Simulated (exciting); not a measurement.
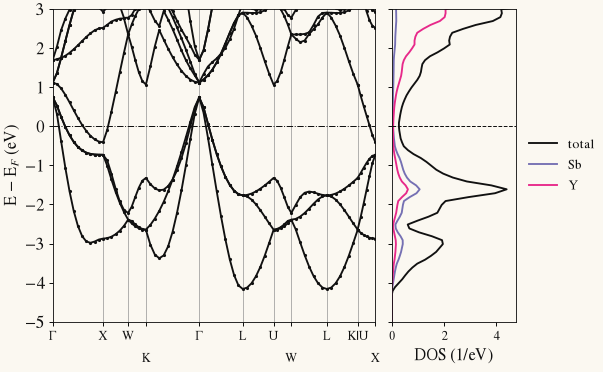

Band structure and density of states of rocksalt YSb, space group Fm-3m (No. 225), 2 atoms in the primitive cell (cubic a = 6.190 Å). Method: PBE, all-electron LAPW+lo, shipped species files, valence relativity iora*, no spin polarisation, no spin-orbit coupling, 8×8×8 k mesh, Fermi-Dirac smearing of 0.05 eV (exciting). Energies are counted from the Fermi level. The partial curves are projected inside the muffin-tin spheres; the rest of the total lies in parts that aren't drawn and between the spheres.

A metal: 4 bands cross the Fermi level along this path. Bands cross the Fermi level on Γ–X, X–W, K–Γ, Γ–L and U–X, and not on W–K, L–U, U–W, W–L and L–K. At X the nearest levels lie 0.41 eV below and 2.52 eV above the Fermi level. The density of states at the Fermi level is about 0.29 per eV and cell (mean within 0.25 eV), or 0.14 per atom.

Spin-orbit coupling is left out, which matters for Sb. Bands are joined in order of energy, so crossings between the computed points show as kinks or gaps.

Time and hardware: the PBE band structure behind this (2 atoms in its input) took 1.8 min on one thread of Arm Neoverse V2. The command was `OMP_NUM_THREADS=1 exciting_smp`. The host was shared with other jobs, which can slow a run.
